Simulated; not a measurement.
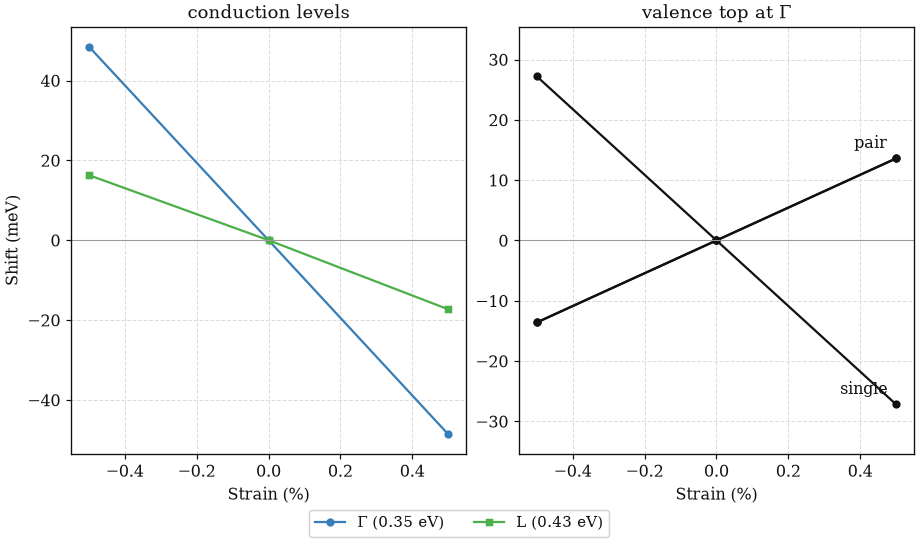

Shifts of the lowest conduction level at the points named, against the centre of the valence top at Γ (unstrained energies in the legend), and the splitting of that top about its centre.

System: diamond-type Ge, space group Fd-3m (No. 227), 2 atoms in the primitive cell, in a cell relaxed beforehand; cubic a = 5.675 Å. Here the cell is stretched along z by ±0.5 %, with x and y held, and the atoms are carried along without relaxing. Level of theory: r2SCAN, built-in PAW set, no spin polarisation, no spin-orbit coupling, 12×12×12 k mesh, 500 eV cutoff, fixed occupations.

### How fast does each conduction level move?

For each 1 % of strain: −97 meV at Γ and −34 meV at L.

### How does the valence top split?

The threefold valence top splits at 82 meV for each 1 % of strain; under tension the single level lies below the pair. With E(single) − E(pair) = 3b (εzz − εxx), b = −2.72 eV.

Spin-orbit coupling is left out, which matters for Ge. The PAW data sets were made with another functional. LDA, GGA and most meta-GGA functionals understate gaps. Spin-orbit coupling, left out here, splits this threefold top even without strain.

Run times: 3 timed runs behind this (inputs of 2 atoms) took 7.8 to 13 s of wall time each, on one thread of Intel Xeon Platinum 8488C (Sapphire Rapids). Launch command: `dft run input.yaml --threads 1 --pin off --max-ram 3072MiB --backend cpu --events-out ev --progress --plain --runs-dir out`. The hosts were shared with other jobs. The program was a development build.
